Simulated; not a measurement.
# Se_H-Au_Be (+1) in a 72-atom cell of BeH2 (Ibam), part 2 of 2

Wanted: the geometry of Se_H-Au_Be at charge +1 in BeH2 (Ibam), and the states that it brings. We take a cell of 72 host atoms with 1 H and 1 Be taken out and 1 Se and 1 Au put in.

Plane-wave PAW DFT, PBEsol; relaxation and single points of a defect supercell at fixed charge in a uniform background.

So far: The structure; Relaxing the atoms, PBEsol.

### 2. Relaxing the atoms, PBEsol (continued)

Level of this step: plane-wave PAW DFT, PBEsol; relaxation of all atoms of a defect supercell at fixed charge in a uniform background.

Relaxation path:

| step | energy less that of the first step (eV) | largest force component (eV/Å) |
| --- | --- | --- |
| 1 | 0.0000 | 89.5060 |
| 2 | -20.2342 | 23.3680 |
| 3 | -28.9984 | 10.7803 |
| 4 | -32.4285 | 4.3445 |
| 5 | -33.2306 | 2.0276 |
| 6 | -33.5251 | 0.8874 |
| 7 | -33.7319 | 0.4456 |
| 8 | -33.9191 | 0.5592 |
| 9 | -34.1168 | 0.3878 |
| 10 | -34.2307 | 0.3451 |
| 11 | -34.3308 | 0.3934 |
| 12 | -34.4091 | 0.1845 |
| 13 | -34.4026 | 0.4749 |
| 14 | -34.4544 | 0.0909 |
| 15 | -34.4633 | 0.1819 |
| 16 | -34.4717 | 0.0559 |
| 17 | -34.4742 | 0.0191 |
| 18 | -34.4752 | 0.0222 |
| 19 | -34.4760 | 0.0155 |
| 20 | -34.4766 | 0.0120 |

Relaxation step 13 was tried and not accepted.

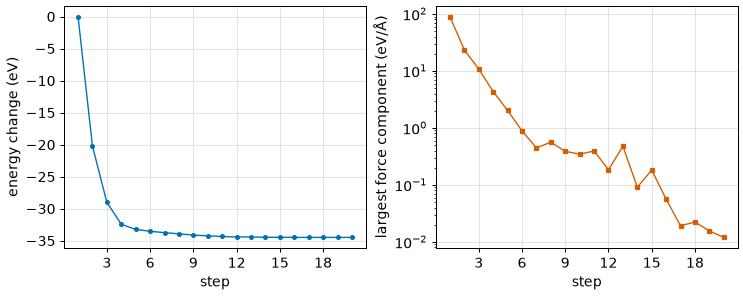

Energy and largest force along the relaxation.

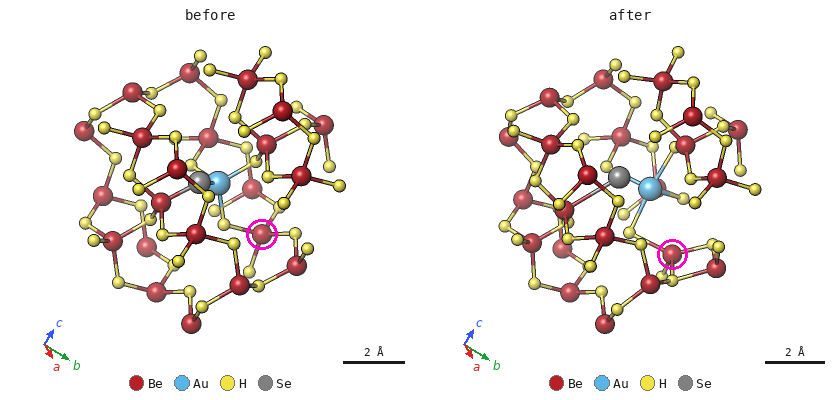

Before and after: the atoms that start within 5 Å of the centre. Be6, which moves most, is ringed if it is among them.

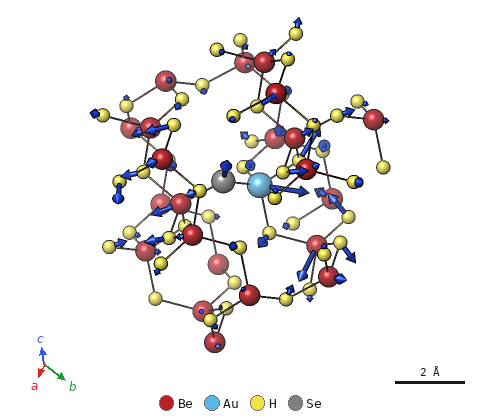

Displacements in the relaxation from the typed sites near the centre, exaggerated, the mean shift taken out; the longest in the cell stands for 0.86 Å.

The atoms that moved most (Å, from the sites as typed, ahead of the random displacement, the mean shift of all atoms taken out):

| atom | dx | dy | dz | length |
| --- | --- | --- | --- | --- |
| Be6 | -0.364 | 0.433 | 0.642 | 0.855 |
| Au14 | 0.531 | -0.526 | 0.270 | 0.795 |
| H41 | 0.519 | -0.176 | -0.475 | 0.725 |
| H29 | -0.101 | -0.550 | -0.393 | 0.683 |
| H48 | -0.048 | 0.375 | 0.553 | 0.670 |
| Se55 | 0.312 | 0.426 | -0.036 | 0.529 |
| H25 | -0.057 | 0.365 | -0.372 | 0.524 |
| H39 | -0.423 | 0.257 | -0.012 | 0.495 |

The largest force component ends at 0.0120 eV/Å, within the tolerance of 0.02 eV/Å. The energy fell by 34.48 eV, counted from the randomly displaced start.

Neighbours of the ideal centre at the end:

| atom | distance (Å) |
| --- | --- |
| Se55 | 1.091 |
| Au14 | 1.463 |
| H66 | 2.020 |
| H70 | 2.058 |
| H43 | 2.264 |
| Be23 | 2.335 |
| H41 | 2.397 |
| Be21 | 2.646 |

### 3. Single point on the relaxed structure

Defect states can disperse in a cell of this size, so the energy is taken again at a 2×2×2 shifted mesh, on the relaxed structure. This run also reports how far each state near the gap is spread, and the spin density at the nuclei.

The sampling is now a 2×2×2 shifted mesh.

qp1_M1.point/input.yaml

```yaml
crystal:
  checkpoint: "../qp1_M1.relax.run"
  host: checkpoint
total_charge: 1
basis:
  ecutwfc: 420
  xc_grid: 2
hamiltonian:
  xc: pbesol
kpoints:
  mp_grid: { grid: [2, 2, 2], shift: [0.5, 0.5, 0.5] }
magnetization:
  spin_polarized: true
  initial_magnetization: 1
  spin_locking: { lock_magnetization: hard }
scf:
  occupations: { method: fermi_dirac, width: 0.01 }
  max_iter: 60
output:
  forces: true
  eigenvalues: true
  charged_corrections:
    epsilon: [3.63, 3.74, 3.59]
    static_epsilon: [4.37, 5.16, 5.26]
    defect_position: [0.46636, 0.53364, 0.277552]
  eigenstates: { localisation: true }
  populations: true
  efg: {}
checkpoint:
  read: "../qp1_M1.relax.run"
  write: "../qp1_M1.point.run"
  compress: false
  write_wavefunctions: false
  write_every: 100000
```

Started as:

```bash
$ dft run input.yaml --threads 4 --pin off --max-ram 7536MiB --backend cpu --events-out ev --progress --plain --runs-dir out
```

Numbers of over 12 decimals in the logs are rounded to 6 here.

What it wrote:

```text
[...]
crystal.checkpoint: the structure is that of <dir>, a `relax` run, at its step 20: its result, under pbesol at a charge of 1 e; 72 atoms read, 0 with a starting moment; crystal.structure_sha256 for this input is
Au: output.efg is read without spin–orbit coupling, which moves field gradients at and beside such atoms by some per cent and up to a factor of two; PAW files take it under magnetization.noncollinear and magnetization.spin_orbit
[...]
Crystal: 72 atoms, lattice volume = 527.207 Å³
Basis set: ecut = 420 eV, 10305 PW (Γ), exchange–correlation on 160×120×144 points (8 copies of the dense FFT grid, shifted against one another)
Bands: 136, of which v1, the nominal top of the filled ones, is band 64 counted from 1 (63 counted from 0)
Symmetry: 1 space group operations
[...]
k-points: 4 of 8 (time reversal used)
[...]
Stability of the state it starts from, as read at its close in the collinear treatment: not read negative (Ritz values of 1 − χ₀K, real part plus size of imaginary part, from 0.94 to 1.1, by its mixing steps under no symmetry); [...]
Starting moments: Σ|m| = 1 μB on 72 of 72 sites; this step starts from the density that it was given
[...]
iter 1 solved again at ethr=9.54e-6 eV; its pass at ethr=3.10e-3 eV (dr2=1.21e-2 eV) is discarded
[...]
SCF iter   8: F=-21246.072151 eV  HF=-21246.072151 eV  |F-HF|=1.70e-9  |Δ(HF+E_count)|=   2.38e-8  Δρ=2.64e-7 (↑2.64e-7 ↓2.55e-7)  dr2=1.74e-9  dr2_m=2.80e-11  M=1.000 μB ∫|m|=1.108 μB  ethr=1.98e-11  ⟨swp⟩=3.0  Hψ=2102  notcnv=0
SCF 1 converged in 8 iterations: F = -21246.072151 eV  dr2 = 1.74e-9
[...]
SCF converged after 8 iterations
[...]
Magnetization: 1.0000 μB (64.0000 up, 63.0000 down)
Absolute magnetization: 1.0855 μB (∫|ρ↑−ρ↓|, with the PAW one-centre terms)
[...]
Per-site moments (μB) at R_I (Å): [(0.00373745, 0.585326), (0.000841277, 0.581524), (9.524942104908261e-5, 0.585566), [... 69 left out ...]
Free energy (F): -21246.072151 eV
[...]
Internal energy: -21246.072151 eV  (E = F + TS)
E sigma→0 (E₀):  -21246.072151 eV
Fermi energy:    2.018971 (↑ 2.709172, ↓ 1.876241) eV
[...]
--- Forces (eV/Å), atoms counted from 1 ---
  atom   1  Be    -0.01645711     0.04089419     0.06096232
  atom   2  Be    -0.01153016     0.01169528     0.00306203
  [... 11 atoms left out ...]
  atom  14  Au     0.05371542    -0.02641319     0.03291716
  [... 6 atoms left out ...]
  atom  21  Be     0.01741716     0.00496110     0.01396559
  [... 1 atom left out ...]
  atom  23  Be    -0.00372949    -0.04826094    -0.01673411
  [... 9 atoms left out ...]
  atom  33  H     -0.01178231    -0.00009759     0.03814456
  [... 7 atoms left out ...]
  atom  41  H     -0.03136689    -0.04315535    -0.02979285
  [... 1 atom left out ...]
  atom  43  H     -0.00596008     0.01651071     0.00172271
  [... 11 atoms left out ...]
  atom  55  Se     0.08487067    -0.32255137    -0.02496387
  [... 2 atoms left out ...]
  atom  58  H      0.00888599     0.00737494     0.00353283
  [... 7 atoms left out ...]
  atom  66  H     -0.04800251     0.03333163     0.03629878
  [... 3 atoms left out ...]
  atom  70  H     -0.00791208     0.00988455    -0.03408864
  [... 2 atoms left out ...]
  max |Σ_I F_I| component: 3.83e-5 eV/Å
--- PAW observables at the nuclei: V_zz in 10²¹ V/m², potentials from the cell's mean, atoms counted from 1 ---
  [... 26 lines on atoms farther from the defect left out ...]
  atom  14  Au V_zz =   +16.890105   η = 0.5730   by run symmetry: allowed
            electrostatic potential = -16439.154143 V   contact ρ = 13062371.790253 e/Å³   contact ρ_s (e/Å³): all electrons -0.432966, valence -0.125481
  [... 12 lines on atoms farther from the defect left out ...]
  atom  21  Be V_zz =    +0.425640   η = 0.6988   by run symmetry: allowed
[...]
atom  23  Be V_zz =    +0.237217   η = 0.3448   by run symmetry: allowed
[...]
atom  33  H  V_zz =    +1.428540   η = 0.3934   by run symmetry: allowed
[...]
atom  41  H  V_zz =    +0.951454   η = 0.6130   by run symmetry: allowed
[...]
atom  43  H  V_zz =    +0.829463   η = 0.9956   by run symmetry: allowed
[...]
atom  55  Se V_zz =   -39.798853   η = 0.1303   by run symmetry: allowed
[...]
atom  58  H  V_zz =    +1.386186   η = 0.4106   by run symmetry: allowed
[...]
atom  66  H  V_zz =    +0.937403   η = 0.6053   by run symmetry: allowed
[...]
atom  70  H  V_zz =    +0.647746   η = 0.9014   by run symmetry: allowed
[...]
F Makov-Payne    = n/a  (the rows are of the electrons' constant alone; dft place-levels tells what screens the charge)
[...]
--- Band table (eV; the first three rows and the last of 8) ---
[...]
[... further k-points left out ...]
--- Löwdin populations: 72 sites ---
  site symbol       q [e]    m [muB]
     0     Be      0.6131     0.0031
     1     Be      0.5784     0.0002
  [... 11 atoms left out ...]
    13     Au     18.2370     0.0328
  [... 6 atoms left out ...]
    20     Be      0.5818     0.0002
  [... 1 atom left out ...]
    22     Be      0.5753    -0.0022
  [... 9 atoms left out ...]
    32      H      1.5858     0.0068
  [... 7 atoms left out ...]
    40      H      1.3041    -0.0018
  [... 1 atom left out ...]
    42      H      1.5360     0.0008
  [... 11 atoms left out ...]
    54     Se     16.3702     0.6425
  [... 2 atoms left out ...]
    57      H      1.5666     0.0100
  [... 7 atoms left out ...]
    65      H      1.2488     0.0039
  [... 3 atoms left out ...]
    69      H      1.4517     0.0663
  [... 2 atoms left out ...]
  spilling = 0.048996 (of n_electrons = 127.000000)
```

The job ended after 42 s (4 threads of Arm Neoverse V2, shared host; peak memory 2 GiB; 2.6 min of CPU time).

Under PBEsol at a 2×2×2 shifted mesh the largest force component on this structure is 0.32 eV/Å, so it isn't at rest in these settings.

From eigenstates.tsv, first k-point; energies on the run's zero. The participation number counts the atoms that a state is spread over, of 72; bands count from 0.

| spin | band | energy (eV) | occupation | participation | largest share on | share |
| --- | --- | --- | --- | --- | --- | --- |
| down | 57 | -0.272 | 1.00 | 34.2 | H56 | 0.08 |
| down | 58 | -0.152 | 1.00 | 44.0 | H29 | 0.05 |
| down | 59 | -0.020 | 1.00 | 37.6 | H41 | 0.05 |
| down | 60 | 0.262 | 1.00 | 21.3 | Se55 | 0.14 |
| down | 61 | 1.124 | 1.00 | 15.7 | Au14 | 0.14 |
| down | 62 | 1.429 | 1.00 | 10.2 | Se55 | 0.27 |
| down | 63 | 2.310 | 0.00 | 4.8 | Se55 | 0.44 |
| down | 64 | 4.029 | 0.00 | 12.1 | Au14 | 0.18 |
| down | 65 | 5.530 | 0.00 | 43.1 | Be6 | 0.06 |
| down | 66 | 5.620 | 0.00 | 44.5 | H47 | 0.06 |
| down | 67 | 5.939 | 0.00 | 64.2 | Au14 | 0.03 |
| up | 58 | -0.176 | 1.00 | 43.6 | H40 | 0.05 |
| up | 59 | -0.046 | 1.00 | 38.3 | H36 | 0.05 |
| up | 60 | 0.207 | 1.00 | 24.3 | Se55 | 0.12 |
| up | 61 | 0.976 | 1.00 | 16.0 | Se55 | 0.16 |
| up | 62 | 1.272 | 1.00 | 8.5 | Se55 | 0.31 |
| up | 63 | 1.726 | 1.00 | 7.5 | Se55 | 0.32 |
| up | 64 | 3.952 | 0.00 | 12.0 | Au14 | 0.18 |
| up | 65 | 5.510 | 0.00 | 42.4 | Be6 | 0.07 |
| up | 66 | 5.601 | 0.00 | 45.0 | H47 | 0.06 |
| up | 67 | 5.921 | 0.00 | 64.5 | Au14 | 0.03 |
| up | 68 | 5.987 | 0.00 | 61.2 | Be21 | 0.03 |

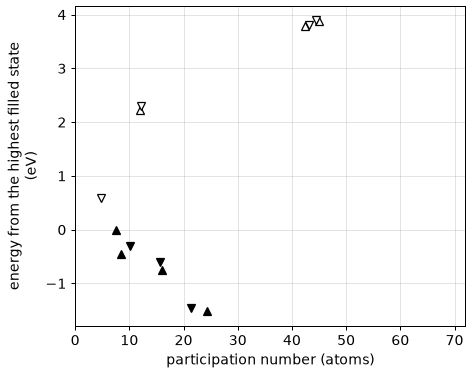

States next to the filling edge at the first k-point: energy against spread. Filled marks are occupied, open marks empty; triangles up and down are the spins.

Under PBEsol at the first k-point of a 2×2×2 shifted mesh, the highest filled state is spin up, spread over 7 of 72 atoms, and the lowest empty one, 0.58 eV above it, is spin down, spread over 5 of 72 atoms.

Löwdin populations of the atoms near the centre, and their excess over far atoms of the same element, which can also hold differences between inequivalent host sites (the log counts sites from 0):

| atom | distance from the centre (Å) | electrons | excess |
| --- | --- | --- | --- |
| Se55 | 1.09 | 16.370 | - |
| Au14 | 1.46 | 18.237 | - |
| H66 | 2.02 | 1.249 | -0.320 |
| H70 | 2.06 | 1.452 | -0.118 |
| H43 | 2.26 | 1.536 | -0.033 |
| Be23 | 2.34 | 0.575 | -0.004 |
| H41 | 2.40 | 1.304 | -0.265 |
| Be21 | 2.65 | 0.582 | 0.003 |

The largest moments in the atoms' spheres: Se55 0.28, H70 0.03, Au14 0.03, H26 0.02, H64 0.02, H32 0.01 μB.

Isotropic hyperfine couplings from the contact spin densities (Fermi contact term with core polarisation, no dipolar part), the largest:

| atom | isotope | distance from the centre (Å) | contact spin density (e/Å³) | A (MHz) |
| --- | --- | --- | --- | --- |
| H70 | 1H | 2.06 | 0.152 | 100.9 |
| H26 | 1H | 2.95 | 0.0895 | 59.3 |
| H64 | 1H | 3.44 | 0.0766 | 50.7 |
| H69 | 1H | 4.65 | 0.0663 | 43.9 |
| H32 | 1H | 2.87 | 0.0656 | 43.4 |
| H67 | 1H | 4.71 | 0.0456 | 30.2 |
| H35 | 1H | 3.22 | 0.0448 | 29.7 |
| H60 | 1H | 3.26 | 0.0437 | 29.0 |
| H58 | 1H | 2.80 | 0.0238 | 15.8 |
| H33 | 1H | 2.81 | 0.0150 | 9.9 |

### 4. Results

```
charge                                                                 : +1
total moment                                                           : 1.00 μB, locked in the input
energy gained in the first finished relaxation of this state as set up : 34.48 eV, from the randomly displaced start
largest displacement from the ideal sites                              : 0.86 Å
atoms nearest to the centre                                            : Se 1.09, Au 1.46, H 2.02, H 2.06, H 2.26, Be 2.34 Å
highest filled state at the first k-point                              : spin up, spread over 7 of 72 atoms
lowest empty state at the first k-point                                : 0.58 eV above it, spin down, spread over 5 of 72 atoms
```

At charge +1 the cell relaxes by 34.48 eV from its start (a figure that depends in part on that start) in its first finished relaxation; after the last one (PBEsol) atoms stand up to 0.86 Å from the ideal sites; at the first k-point the highest filled state is spread over 7 of 72 atoms and the lowest empty one lies 0.58 eV above it. The energy fell by 34.477 eV from the randomly displaced start; against the sites as typed, Be6 ends farthest off, by 0.86 Å, once the mean shift is taken out. Atoms in the farther half of the cell moved by 0.12 Å (median): the host may distort by itself, the coarse k-points may move its atoms, or the cell is too small for the defect's strain, so these moves and energies may not be those of an isolated defect. What this leaves open: the images are only 8.0 Å apart; PBEsol makes the gap too small and tends to spread out bound carriers; spin–orbit coupling, which can matter with heavy atoms, is left out; force components of up to 0.32 eV/Å remain in a run at the final settings.

[Logs are printed without paths, hosts, clocks, repeated set-up lines and the standing remarks that a program may print on its own settings, such as how far it seeks lower states.]

[Hosts, paths, dates, database ids (printed as entryN), source tags and the programs' standing remarks are cut or masked in the printed files.]

[A defect's name tells the site on which it was built; relaxed atoms can leave that site.]

[For some hosts the program warned that the k-mesh of the response run may be too coarse for force constants and the static dielectric constant; such warnings are not shown here.]
